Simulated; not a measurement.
**Single-point calculation of C2H7Cl4NSn**

The run: single-point calculation of C2H7Cl4NSn. Method and program: RKS PBE0-D4/def2-TZVPP.

The geometry is the product side of a reaction. The reaction was set up to form Sn1–N7 and Cl2–H6 and to break Sn1–Cl2 and H6–N7 (atoms counted from 1 in the order of the input); sticks are drawn by distance alone. The geometry comes from this level: PBE0-D4/def2-TZVP.

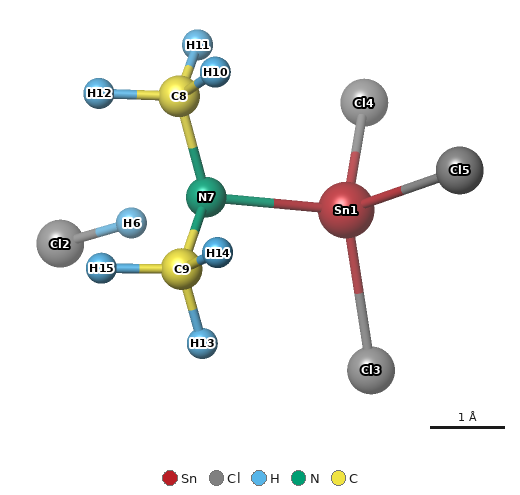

Fig. 1: The structure (ball-and-stick view, seen at a tilt; atoms are numbered from 1 in the order of the input). Sticks mark near contacts.

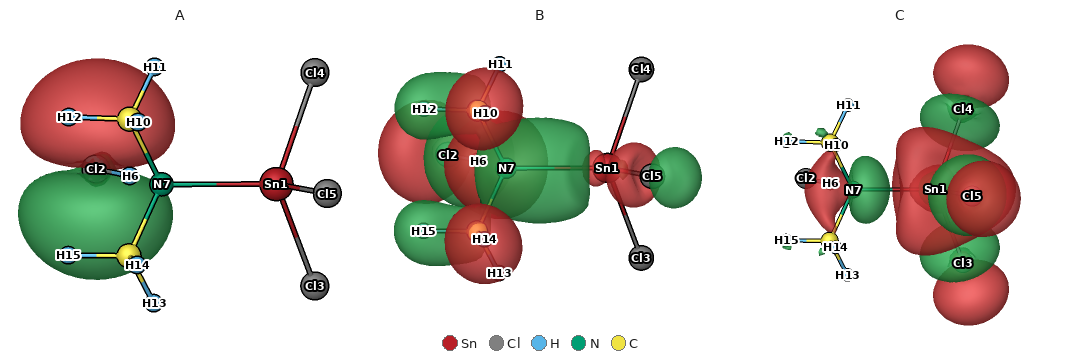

Fig. 2: Three frontier orbitals at ±0.08 Å⁻³ᐟ² (green and red are the two phases). A is the HOMO−1 (−8.31 eV). B is the HOMO (−7.93 eV). By Hirshfeld shares it lies mainly on N7 (40 %) and Cl2 (20 %). C is the LUMO (−2.80 eV). Its weight (Hirshfeld) is mainly on Sn1 (35 %), Cl4 (15 %), Cl3 (15 %), Cl5 (15 %) and N7 (10 %). The HOMO–LUMO gap is 5.13 eV between the orbital energies.

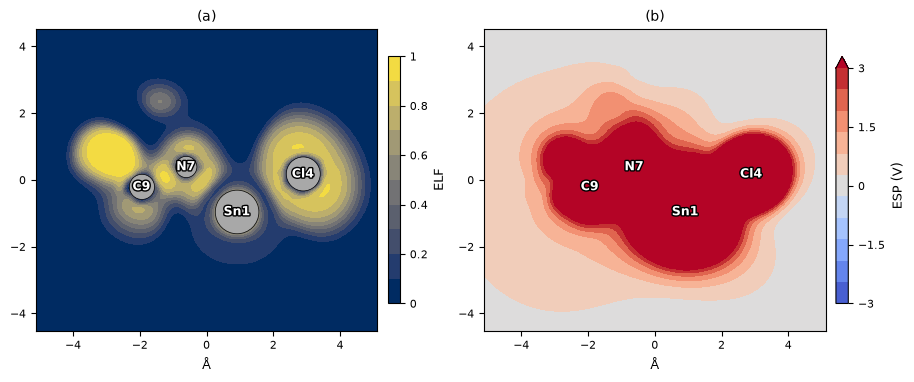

Fig. 3: (a) ELF; (b) molecular electrostatic potential on the plane of atoms Cl4, Sn1 and N7. Grey discs, where drawn, cover atomic cores. The section cuts through Sn, Cl, N and C sites. Sn–N (2.03 Å): the ELF peaks at about 0.85 in the valence shell of N, 0.6 Å from its nucleus, and drops to about 0.20 between the two atoms. Sn–Cl (2.29 Å): the ELF peaks at about 0.80 in the valence shell of Cl, 0.8 Å from its nucleus, and drops to about 0.15 between the two atoms. The potential has no marked negative region in this plane.

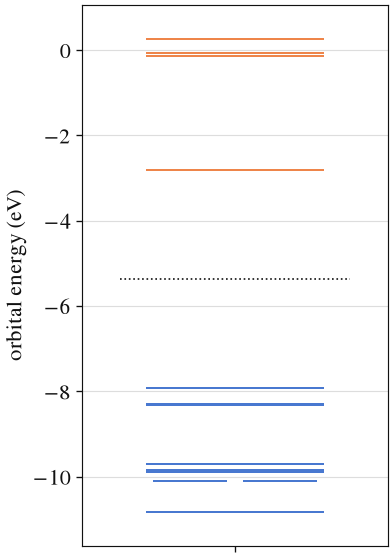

Fig. 4: Orbital energies near the frontier; the dotted line parts filled from empty levels, and levels within 0.02 eV of each other stand side by side. Highest filled −7.93 eV, lowest empty −2.80 eV, 5.13 eV apart.

The input and output of the run follow.

**The input**
```yaml
crystal:
  periodic: [false, false, false]
  atoms:
    - {symbol: Sn, position_ang: [-0.987362, -0.561476, 1.433750]}
    - {symbol: Cl, position_ang: [2.844700, -1.210609, 0.044984]}
    - {symbol: Cl, position_ang: [-1.251285, -2.832187, 1.345665]}
    - {symbol: Cl, position_ang: [0.036991, 0.088583, 3.372783]}
    - {symbol: Cl, position_ang: [-3.060953, 0.439857, 1.312074]}
    - {symbol: H, position_ang: [1.589168, -0.671141, 0.017896]}
    - {symbol: N, position_ang: [0.165272, 0.022955, -0.137372]}
    - {symbol: C, position_ang: [0.476628, 1.450579, -0.146928]}
    - {symbol: C, position_ang: [-0.308887, -0.449897, -1.436064]}
    - {symbol: H, position_ang: [-0.385191, 2.067724, -0.426221]}
    - {symbol: H, position_ang: [0.840737, 1.764663, 0.833051]}
    - {symbol: H, position_ang: [1.278512, 1.625436, -0.870718]}
    - {symbol: H, position_ang: [-0.522959, -1.519289, -1.394164]}
    - {symbol: H, position_ang: [-1.203197, 0.083855, -1.777793]}
    - {symbol: H, position_ang: [0.487725, -0.299155, -2.171044]}
basis:
  gaussian: {orbitals: def2-TZVPP}
hamiltonian: {xc: pbe0, dispersion: d4}
output: {orbitals: {seedname: orbitals}}
```

Command:
```bash
dft run in.yaml --threads 4 --pin off --events-out ev --progress --plain --max-ram 66560MiB --backend cuda --devices 0, --max-vram 37GiB
```

**Log**
```
Functional definition: PBE0
  name "PBE0"
  cite "Adamo & Barone, J. Chem. Phys. 110, 6158 (1999) doi:10.1063/1.478522"
  cite "Perdew, Burke & Ernzerhof, Phys. Rev. Lett. 77, 3865 (1996) doi:10.1103/PhysRevLett.77.3865"
  parent pbe
  parameter a = 0.25
  parameter kappa = 0.804
  parameter beta = 0.06672455060314922
  exchange = (1 - a)*pbe_x(kappa = kappa, mu = beta*pi^2/3) + a*exact_x
  correlation = pbe_c(beta = beta)
2689 factors; their error is unknown
mean field evaluation 1: about -59577.8626 eV, gradient 6.2e1 eV
mean field evaluation 2: about -59562.3316 eV, gradient 1.0e2 eV
mean field evaluation 4: about -59586.5237 eV, gradient 5.8e0 eV
mean field evaluation 8: about -59586.5886 eV, gradient 2.1e-1 eV
mean field evaluation 16: about -59586.7770 eV, gradient 5.5e-4 eV
mean field -59586.77702914 eV, -2189.7736664529 hartree, gradient 5.7e-5 eV, S^2 0.000000; 0 other end points of the search recorded, 0 dependent functions left out
reference -59586.77707023 eV, -2189.7736679630 hartree; 58, 58 occupied and 351, 351 virtual orbitals, 2689 factors
Total energy: -59587.27814913 eV, -2189.7920822726 hartree
```

**Results in brief**

```csv
quantity,value
outcome,converged
total energy,−59587.2781 eV
mean-field energy,−59586.7771 eV
dispersion energy,−0.5011 eV
SCF solution under orbital rotations,stable
HOMO,−7.93 eV
LUMO,−2.80 eV
hardware,"4 CPU threads and a GPU, shared host"
wall time,7 s (CPU time 5.9 s)
peak memory,0.9 GiB
```

Hardware used: one NVIDIA H100 GPU, with 4 threads of AMD EPYC 7R13. The machine and GPU were shared, and the program was a development build.
